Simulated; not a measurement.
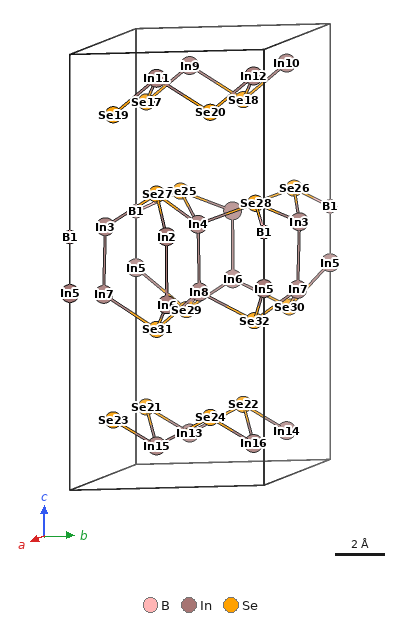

**Figure 1.** The structure as given in the input (ball-and-stick view of the cell of the calculation, seen slightly off an axis; atoms are numbered from 1 in the order of the input).

# In15BSe16 (charge +1): single-point calculation (part 1 of 2)

In15BSe16 (defect cell, 32 atoms in the cell, total charge +1), computed with DFT PBE, scalar-relativistic, plane waves, PAW, spin-polarised.

The structure derives from a Materials Project entry. Figures and captions count atoms from 1; the log counts them from 0 in places.

**Log**
```
Engine: dft, aarch64-unknown-linux-gnu
Pseudopotentials: kind: paw
Pseudopotential: B, paw, valence charge 3, recommended cutoff 420 eV (normal), B.paw
Pseudopotential: In, paw, valence charge 13, recommended cutoff 420 eV (normal), In.paw
Pseudopotential: Se, paw, valence charge 16, recommended cutoff 420 eV (normal), Se.paw
Functional definition: PBE
  parameter kappa = 0.804
  parameter beta = 0.06672455060314922
  exchange = pbe_x(kappa = kappa, mu = beta*pi^2/3)
  correlation = pbe_c(beta = beta)
Crystal: 32 atoms, lattice volume = 1024.365 Å³
Basis set: ecut = 420 eV, 20083 PW (Γ), exchange–correlation on 120×120×250 points (8 copies of the dense FFT grid, shifted against one another)
Bands: 273, of which v1, the nominal top of the filled ones, is band 227 counted from 1 (226 counted from 0)
Symmetry: 1 space group operations
Space group: P1 (ITA 1), of the structure as read, at distance tolerance 1.0e-4 Å
Magnetic group: BNS 1.1 (UNI 1), of the structure as read, at distance tolerance 1.0e-4 Å
k-points: 5 of 9 (time reversal used)
Non-local potential: B, projectors of the file, l = 0: 2, l = 1: 2, l = 2: 1
Non-local potential: In, projectors of the file, l = 0: 2, l = 1: 2, l = 2: 2, l = 3: 2
Non-local potential: Se, projectors of the file, l = 0: 2, l = 1: 2, l = 2: 3, l = 3: 1
PAW form: soft (Blöchl's): semilocal exchange-correlation on the pseudo side does not see the compensation charge
PAW one-centre angular grid: B, 110 points (default); XC on 64 Gauss nodes
PAW one-centre angular grid: In, 590 points (default); XC on 64 Gauss nodes
PAW one-centre angular grid: Se, 590 points (default); XC on 64 Gauss nodes
Starting moments: Σ|m| = 0.8 μB on 4 of 32 sites
Initial wavefunctions: pseudopotential atomic-orbital guess
Functional: x = pbe(κ = 0.804, μ = 0.2195149727645171), c = pbe(β = 0.06672455060314922)
SCF iter   1: F=—  HF=-171670.634367 eV  |F-HF|=—  |Δ(HF+E_count)|=         —  Δρ=2.50e-2 (↑2.50e-2 ↓2.42e-2)  dr2=1.22e2  dr2_m=1.73e-1  M=0.265 μB ∫|m|=0.298 μB  β_m=0.30  ethr=3.10e-3  ⟨swp⟩=6.0  Hψ=10794  notcnv=0  defer=7
preconditioner: auto → Kerker (q_TF=auto, 2.381 Å⁻¹)  [metal: Δε(μ)=0.036 eV  Ē_g=14.359 eV  σ=0.050 eV  W_gap=0.37  n_scr=222 (ndim 8)  ℏωp=19.9 eV  f_vac=0.119  D(μ)=14.03/eV (n_scr^D=56)]
spin=Collinear: Kerker preconditioning applied to the charge; magnetization (m = ρ↑ − ρ↓) channel mixes plain (no charge-response kernel on spin).
SCF iter   2: F=—  HF=-171662.272481 eV  |F-HF|=—  |Δ(HF+E_count)|=    8.36e0  Δρ=1.74e-2 (↑1.74e-2 ↓1.67e-2)  dr2=7.18e1  dr2_m=8.57e-2  M=0.258 μB ∫|m|=0.290 μB  β_m=0.30  ethr=3.10e-3  ⟨swp⟩=2.8  Hψ=3228  notcnv=0  defer=384
SCF iter   3: F=—  HF=-171652.074403 eV  |F-HF|=—  |Δ(HF+E_count)|=    1.02e1  Δρ=7.67e-3 (↑7.67e-3 ↓7.05e-3)  dr2=1.13e1  dr2_m=4.26e-2  M=0.238 μB ∫|m|=0.281 μB  β_m=0.30  ethr=3.10e-3  ⟨swp⟩=3.0  Hψ=3969  notcnv=0  defer=384
SCF iter   4: F=—  HF=-171650.039436 eV  |F-HF|=—  |Δ(HF+E_count)|=    2.03e0  Δρ=5.17e-3 (↑5.17e-3 ↓5.10e-3)  dr2=4.44e0  dr2_m=2.10e-2  M=0.231 μB ∫|m|=0.259 μB  β_m=0.30  ethr=2.49e-3  ⟨swp⟩=2.6  Hψ=3316  notcnv=0  defer=378
SCF iter   5: F=—  HF=-171649.559429 eV  |F-HF|=—  |Δ(HF+E_count)|=   4.80e-1  Δρ=3.89e-3 (↑3.45e-3 ↓3.89e-3)  dr2=2.34e0  dr2_m=1.04e-2  M=0.212 μB ∫|m|=0.238 μB  β_m=0.30  ethr=9.80e-4  ⟨swp⟩=3.0  Hψ=3006  notcnv=0  defer=378
SCF iter   6: F=—  HF=-171649.604861 eV  |F-HF|=—  |Δ(HF+E_count)|=   4.54e-2  Δρ=2.74e-3 (↑2.51e-3 ↓2.74e-3)  dr2=1.48e0  dr2_m=5.22e-3  M=0.190 μB ∫|m|=0.215 μB  β_m=0.30  ethr=5.16e-4  ⟨swp⟩=2.8  Hψ=5498  notcnv=0  defer=380
SCF iter   7: F=—  HF=-171649.396002 eV  |F-HF|=—  |Δ(HF+E_count)|=   2.09e-1  Δρ=1.87e-3 (↑1.87e-3 ↓1.87e-3)  dr2=8.63e-1  dr2_m=2.65e-3  M=0.173 μB ∫|m|=0.197 μB  β_m=0.30  ethr=3.27e-4  ⟨swp⟩=4.2  Hψ=2884  notcnv=0  defer=380
Mixer restart at iter 7: flushing history
spin-set hold released at iteration 7 (site moments contracting): the magnetisation degrees of freedom join the quasi-Newton model from the next iteration; the mixer history was flushed
SCF iter   8: F=—  HF=-171649.244693 eV  |F-HF|=—  |Δ(HF+E_count)|=   1.51e-1  Δρ=1.57e-3 (↑1.57e-3 ↓1.50e-3)  dr2=8.02e-1  dr2_m=1.34e-3  M=0.162 μB ∫|m|=0.186 μB  β_m=0.47  ethr=1.90e-4  ⟨swp⟩=2.0  Hψ=3768  notcnv=0  defer=388
SCF iter   9: F=—  HF=-171649.196813 eV  |F-HF|=—  |Δ(HF+E_count)|=   4.79e-2  Δρ=9.07e-4 (↑9.07e-4 ↓8.38e-4)  dr2=6.30e-1  dr2_m=1.56e-4  M=0.138 μB ∫|m|=0.158 μB  β_m=0.73  ethr=1.77e-4  ⟨swp⟩=2.2  Hψ=2394  notcnv=0  defer=388
SCF iter  10: F=—  HF=-171649.183157 eV  |F-HF|=—  |Δ(HF+E_count)|=   1.37e-2  Δρ=4.56e-4 (↑4.51e-4 ↓4.56e-4)  dr2=3.92e-1  dr2_m=3.49e-5  M=0.087 μB ∫|m|=0.102 μB  β_m=0.87  ethr=1.39e-4  ⟨swp⟩=3.6  Hψ=2521  notcnv=0  defer=388
SCF iter  11: F=—  HF=-171649.126506 eV  |F-HF|=—  |Δ(HF+E_count)|=   5.67e-2  Δρ=4.35e-4 (↑4.24e-4 ↓4.35e-4)  dr2=7.89e-2  dr2_m=8.97e-6  M=-0.005 μB ∫|m|=0.009 μB  β_m=0.88  ethr=8.66e-5  ⟨swp⟩=4.2  Hψ=3220  notcnv=0  defer=406
preconditioner: auto → Resta (q_TF=auto, 2.381 Å⁻¹)  ε∞=3.1  [insulator: Δε(μ)=0.280 eV  Ē_g=13.633 eV  σ=0.050 eV  W_gap=0.58  n_scr=222 (ndim 8)  ℏωp=19.9 eV  f_vac=0.163  D(μ)=14.76/eV (n_scr^D=68)  ε∞_Penn≈3.1]
spin=Collinear: Resta preconditioning applied to the charge; magnetization (m = ρ↑ − ρ↓) channel mixes plain (no charge-response kernel on spin).
SCF iter  12: F=—  HF=-171649.122035 eV  |F-HF|=—  |Δ(HF+E_count)|=   4.47e-3  Δρ=3.59e-4 (↑3.59e-4 ↓3.24e-4)  dr2=4.75e-2  dr2_m=1.31e-5  M=-0.025 μB ∫|m|=0.031 μB  β_m=0.75  ethr=1.74e-5  ⟨swp⟩=5.0  Hψ=5238  notcnv=0  defer=394
SCF iter  13: F=—  HF=-171649.119743 eV  |F-HF|=—  |Δ(HF+E_count)|=   2.29e-3  Δρ=1.46e-4 (↑1.46e-4 ↓1.38e-4)  dr2=4.98e-3  dr2_m=1.43e-6  M=-0.012 μB ∫|m|=0.015 μB  β_m=0.77  ethr=1.05e-5  ⟨swp⟩=2.0  Hψ=2962  notcnv=0  defer=394
SCF iter  14: F=—  HF=-171649.120590 eV  |F-HF|=—  |Δ(HF+E_count)|=   8.47e-4  Δρ=9.16e-5 (↑9.09e-5 ↓9.16e-5)  dr2=3.57e-3  dr2_m=2.25e-7  M=-0.005 μB ∫|m|=0.007 μB  β_m=0.62  ethr=1.10e-6  ⟨swp⟩=2.2  Hψ=2871  notcnv=0  defer=394
SCF iter  15: F=—  HF=-171649.120506 eV  |F-HF|=—  |Δ(HF+E_count)|=   8.42e-5  Δρ=4.60e-5 (↑4.59e-5 ↓4.60e-5)  dr2=7.00e-4  dr2_m=1.08e-7  M=-0.004 μB ∫|m|=0.005 μB  β_m=0.71  ethr=7.87e-7  ⟨swp⟩=2.0  Hψ=2664  notcnv=0  defer=394
SCF iter  16: F=—  HF=-171649.120541 eV  |F-HF|=—  |Δ(HF+E_count)|=   3.54e-5  Δρ=1.72e-5 (↑1.72e-5 ↓1.72e-5)  dr2=9.67e-5  dr2_m=3.62e-8  M=-0.002 μB ∫|m|=0.003 μB  β_m=0.70  ethr=1.54e-7  ⟨swp⟩=2.0  Hψ=2890  notcnv=0  defer=394
SCF iter  17: F=—  HF=-171649.120611 eV  |F-HF|=—  |Δ(HF+E_count)|=   6.98e-5  Δρ=4.57e-6 (↑4.53e-6 ↓4.57e-6)  dr2=4.29e-6  dr2_m=1.05e-8  M=-0.001 μB ∫|m|=0.002 μB  β_m=0.68  ethr=2.14e-8  ⟨swp⟩=2.0  Hψ=3198  notcnv=0  defer=394
SCF iter  18: F=—  HF=-171649.120612 eV  |F-HF|=—  |Δ(HF+E_count)|=   1.55e-6  Δρ=1.62e-6 (↑1.42e-6 ↓1.62e-6)  dr2=1.33e-7  dr2_m=3.87e-9  M=-0.001 μB ∫|m|=0.001 μB  β_m=0.80  ethr=9.46e-10  ⟨swp⟩=2.0  Hψ=2935  notcnv=0  defer=394
SCF iter  19: F=—  HF=-171649.120613 eV  |F-HF|=—  |Δ(HF+E_count)|=   2.48e-7  Δρ=6.65e-7 (↑6.65e-7 ↓5.62e-7)  dr2=2.62e-8  dr2_m=1.25e-9  M=-0.000 μB ∫|m|=0.001 μB  β_m=0.75  ethr=2.21e-11  ⟨swp⟩=11.0  Hψ=13878  notcnv=0
SCF iter  20: F=—  HF=-171649.120613 eV  |F-HF|=—  |Δ(HF+E_count)|=   1.49e-8  Δρ=3.49e-7 (↑2.93e-7 ↓3.49e-7)  dr2=2.75e-9  dr2_m=6.11e-10  M=-0.000 μB ∫|m|=0.000 μB  β_m=0.79  ethr=5.78e-12  ⟨swp⟩=3.4  Hψ=7824  notcnv=0
SCF iter  21: F=-171649.120613 eV  HF=-171649.120613 eV  |F-HF|=9.02e-10  |Δ(HF+E_count)|=   4.80e-9  Δρ=1.85e-7 (↑1.74e-7 ↓1.85e-7)  dr2=1.86e-9  dr2_m=2.40e-10  M=-0.000 μB ∫|m|=0.000 μB  ethr=1.00e-12  ⟨swp⟩=3.0  Hψ=5191  notcnv=0
SCF 1 converged in 21 iterations: F = -171649.120613 eV  dr2 = 1.86e-9
  greatest PAW one-centre occupation: 1.000 electrons in one spin orbital (limit 2), on the Se atom at site 26 (counted from 0), in its partial waves of l = 2
```

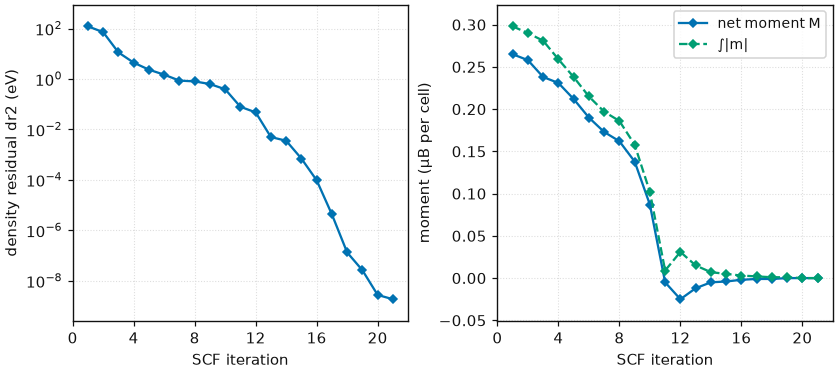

**Figure 2.** Convergence of the self-consistent field: density residual dr2 and magnetic moment against the SCF iteration. The residual falls at every step. The net moment goes from 0.3 to 0.0 μB per cell, and ∫|m| falls to zero.

```
WARN: the starting moments were not kept: the SCF closed with an absolute magnetisation of 2.5e-4 μB, where they sum to 0.8 μB in size (4 sites). That is at most 0.1 of that sum. Measured as dr2_m measures the in/out step, that magnetisation stands 8.3e-10 eV from none, at or under the dr2_threshold of 1.0e-7 eV: it is no larger than a step whose dr2_m would equal this threshold. The system may hold no moment; this SCF shows only that its start led to no more than that. To try another start: raise the starting moments (crystal.atoms[].spin, magnetization.per_species, magnetization.initial_magnetization, or on a non-collinear deck that types none of these the spinor_matrix: blocks that start its atoms; where the total moment is fixed, keep their sum and leave initial_magnetization as it is; typed ones take the place of any that the run laid by itself, positive ones on a crystal's lanthanoids without a Hubbard term where scf.initial_density.shell_occupations: [] is typed) or, if the notice of its spin-set hold's release reads "site moments contracting" or "site moments show no strong build", lengthen the hold (scf.mixing.spin_hold: { on: { confirm: 4 } }). Each may lead to a state that holds a moment. A second SCF, from the converged charge density, with the starting moments and any scf.initial_density.shell_occupations laid on it anew, would have followed, and was not run: the deck does not ask for one (magnetization.retry_lost_moments is false, the default). To let it run, set magnetization.retry_lost_moments: true and run the deck again, where that key's refused combinations let it; where memory then withholds it, that run's warning says so.
SCF converged after 21 iterations
Magnetization: -0.0002 μB (226.4999 up, 226.5001 down)
Absolute magnetization: 0.0002 μB (∫|ρ↑−ρ↓|, with the PAW one-centre terms)
Spin contamination: 0.0000 ħ² per cell (⟨S²⟩ above its minimum at these occupations)
Per-site moments (μB) at R_I (Å): [(-2.5740202214264673e-6, 0.8860278287893291), (-6.458398080184913e-7, 1.0991605755964027), (-6.369261948509162e-7, 1.099476019448482), (-6.182936936549296e-7, 1.1000513618572023), (-1.3140790618958517e-6, 0.9638802525188593), (-4.829051100756969e-7, 1.0912496699877992), (-4.77105697006917e-7, 1.0917980289802507), (-4.6089841653904544e-7, 1.0919158060035032), (-4.992090902941944e-7, 1.1016354017781849), (-4.991584989220614e-7, 1.1016120652918995), (-6.641087292601719e-7, 1.1019933666034096), (-4.992879994645248e-7, 1.1016284161797885), (-4.6859095808989743e-7, 1.101314405357327), (-4.683111668958709e-7, 1.1013504704920936), (-6.729234416052674e-7, 1.1013720275442398), (-4.6918703645596035e-7, 1.1013276912284966), (-6.534689813900347e-6, 1.101623263627691), (-4.484426498558876e-6, 1.1031609109187217), (-6.547176359837232e-6, 1.1016354017781849), (-6.5356728954103845e-6, 1.1016120652918995), (-6.291636164609768e-6, 1.1013492988036206), (-5.304108401960064e-6, 1.1018599787218917), (-6.285308954425629e-6, 1.101314405357327), (-6.2900490248956246e-6, 1.1013508291192333), (-6.675507135780791e-6, 0.8860278287893291), (-6.682828350867108e-6, 0.8868156734604625), (-7.227262972370626e-6, 1.0991605755964027), (-6.672173826055918e-6, 0.8875545546550105), (-8.087416023449852e-6, 1.0912496699877992), (-8.195341665752961e-6, 1.0915043507912001), (-8.201807803062804e-6, 1.099646332560982), (-8.076696770613158e-6, 1.0917980289802507)]
Free energy (F): -171649.120613 eV
Harris-Foulkes:  -171649.120613 eV  (|F-HF|=9.02e-10)
Internal energy: -171649.102196 eV  (E = F + TS)
E sigma→0 (E₀):  -171649.111404 eV
Entropy (-TS):   -0.018417 eV (-0.576 meV/atom)
Fermi energy:    5.519174 eV
--- Per-component energies (eV) ---
  E_band       = -7841.876655
  E_kinetic    = 5552.960378
  E_local      = -67091.732064  (includes V_loc(G=0)·N_el)
  E_nonlocal   = -4010.663137
  E_hartree    = 30916.566928
  E_xc         = -4907.363477
  E_vxc        = -3069.042869  (∫ρ·V_xc dr)
  E_paw        = -92986.457571  (= ΣΔE_a)
  E_vpaw       = -1056.524027  (= ΣTr[D̂ρ^β])
  E_aug_tail   = -0.009210  (compensation charges beyond the density's cutoff)
  E_ewald      = -39122.404042
  E_smearing   = -0.018417  (= −TS)
  E_closure    = 0.000000  (closes the sum)
  E_deformation_potential = 11.379952  (in the stress; not in F)
  Σ components = -171649.120613   (vs F -171649.120613, Δ=0.00e0)
--- Forces (eV/Å), atoms counted from 1 ---
  atom   1  B     -0.01570947    -0.00574540     0.43607994
  atom   2  In     0.00189639     0.00291561     0.11421695
  atom   3  In    -0.00132320    -0.00502621     0.12152669
  atom   4  In    -0.00833629     0.00676930     0.14021466
  atom   5  In     0.00201327    -0.00330260    -0.21856050
  atom   6  In     0.00889528     0.01258752    -0.11778930
  atom   7  In    -0.00420925    -0.01485211    -0.12667443
  atom   8  In    -0.00895088     0.00769775    -0.13273125
  atom   9  In    -0.00017557     0.00738409    -0.08785393
  atom  10  In     0.00674191    -0.00362161    -0.08747354
  atom  11  In     0.00024315    -0.00032972    -0.11019989
  atom  12  In    -0.00672162    -0.00341153    -0.08818168
  atom  13  In     0.00061361     0.00323289     0.08248261
  atom  14  In     0.00248207    -0.00148893     0.08295162
  atom  15  In    -0.00053682     0.00038355     0.10963373
  atom  16  In    -0.00240631    -0.00215698     0.08308932
  atom  17  Se     0.00056341     0.00048116     0.06894627
  atom  18  Se     0.00004367     0.00005333     0.08835766
  atom  19  Se    -0.00063301     0.00036092     0.06885753
  atom  20  Se    -0.00015107    -0.00079630     0.06899320
  atom  21  Se     0.00844111     0.00493893    -0.06998753
  atom  22  Se     0.00009246    -0.00000373    -0.07695577
  atom  23  Se    -0.00841397     0.00472671    -0.06958883
  atom  24  Se    -0.00018134    -0.00970101    -0.07007006
  atom  25  Se     0.02775273     0.03837511    -0.16372844
  atom  26  Se     0.02598486    -0.00728305    -0.17083818
  atom  27  Se    -0.01521363     0.00260267    -0.03148946
  atom  28  Se    -0.01089443    -0.03311058    -0.17744379
  atom  29  Se     0.00717514     0.01116801     0.09384107
  atom  30  Se     0.01368015    -0.00143142     0.08665598
  atom  31  Se    -0.00646099    -0.00086819     0.05829679
  atom  32  Se    -0.01630148    -0.01054832     0.09542972
  max |Σ_I F_I| component: 7.15e-6 eV/Å
--- Band table (eV; the first three rows and the last of 10) ---
  k-point 0 ↑: bands = ["-41.8591", "-41.8558", "-41.8539", "-41.8465", "-41.8433", "-41.8413", "-41.8176", "-41.8142", "-41.8126", "-41.7686", ... 63 levels left out ..., "-41.4331", "-41.4310", "-41.4309", "-41.4309", "-41.4309", "-41.4247", "-41.4243", "-9.0609", "-8.9518", "-8.9318", "-8.9313", "-8.9191", "-8.8717", "-8.8716", "-8.8694", "-8.8691", "-8.8684", "-8.8128", "-8.8121", "-8.7754", "-8.7754", "-8.7723", "-8.7678", "-8.7674", "-8.7587", "-8.7584", "-8.7414", "-8.7049", "-8.7012",
      "-8.7011", "-8.6987", "-8.6985", "-8.6838", "-8.6832", "-8.6395", "-8.6051", "-8.6046", "-8.5865", "-8.5865", "-8.5837", "-8.5836", "-8.5834", "-8.5488", "-8.5460", "-8.5243", "-8.5243", "-8.5243", "-8.5174", "-8.5170", "-8.5105", "-8.5101", "-8.5101", "-8.5070", "-8.5065", "-8.4997", "-8.4997", "-8.4773", "-8.4766", "-8.4668", "-8.4445", "-8.4440", "-8.4435", "-8.4433", "-8.4428", "-8.4427", "-8.4374", "-8.4374", "-8.4372", "-8.3997",
      "-8.3990", "-8.3990", "-8.3453", "-8.3453", "-8.3450", "-8.3446", "-8.3437", "-8.3390", "-8.3390", "-8.3102", "-8.1865", "-8.1865", "-8.1859", "-7.7955", "-7.2716", "-7.2274", "-7.1251", "-6.6438", "-6.6385", "-6.5490", "-6.2477", "-6.2174", "-6.2154", "-6.1851", "-6.1850", "-6.1819", "-6.1193", "-6.1192", "-6.1163", "-1.3714", "-0.4143", "-0.4124", "-0.2618", "-0.2377", "-0.2312", "-0.2311", "-0.0293", "0.2509", "0.3913", "0.3943",
      "0.5083", "0.5183", "0.5185", "1.9704", "2.2336", "2.3860", "2.5059", "2.5114", "2.7685", "2.7822", "2.7826", "2.9630", "2.9660", "3.4001", "3.5540", "3.6381", "3.6382", "3.6870", "3.7325", "3.7327", "3.7394", "3.7989", "3.8000", "3.8794", "3.9070", "3.9077", "3.9397", "3.9416", "3.9418", "4.0091", "4.2024", "4.2064", "4.3205", "4.3803", "4.3818", "4.4520", "4.4543", "4.7102", "4.7108", "4.7543",
      "4.7543", "4.7649", "4.8223", "4.8223", "5.6297", "6.1560", "6.8309", "6.9931", "7.0022", "7.2743", "7.4625", "7.4628", "7.4728", "7.5061", "7.5066", "7.5938", "7.6887", "7.6894", "7.8707", "7.9218", "8.0571", "9.1854", "9.4038", "9.4054", "9.5110", "9.5127", "9.5158", "9.7294", "9.7320", "9.7639", "9.7806", "9.7831", "9.8895", "9.9137", "9.9156", "10.2102", "10.2104", "10.2917", "10.2917", "10.4771",
      "10.5065", "10.5065", "10.8079", "11.2036", "11.2044", "11.3450", "11.4644", "11.5346", "11.5346", "12.1750", "12.1770"]
```

The run behind this (32 atoms in its input) needed 10 min (wall time) on 4 threads of Arm Neoverse N1, with a peak memory of 5.8 GiB. The command was `dft run input.yaml --threads 4 --pin off --max-ram 10240MiB --backend cpu --events-out ev --progress --plain --runs-dir out`. The host was shared, and the program was a development build.
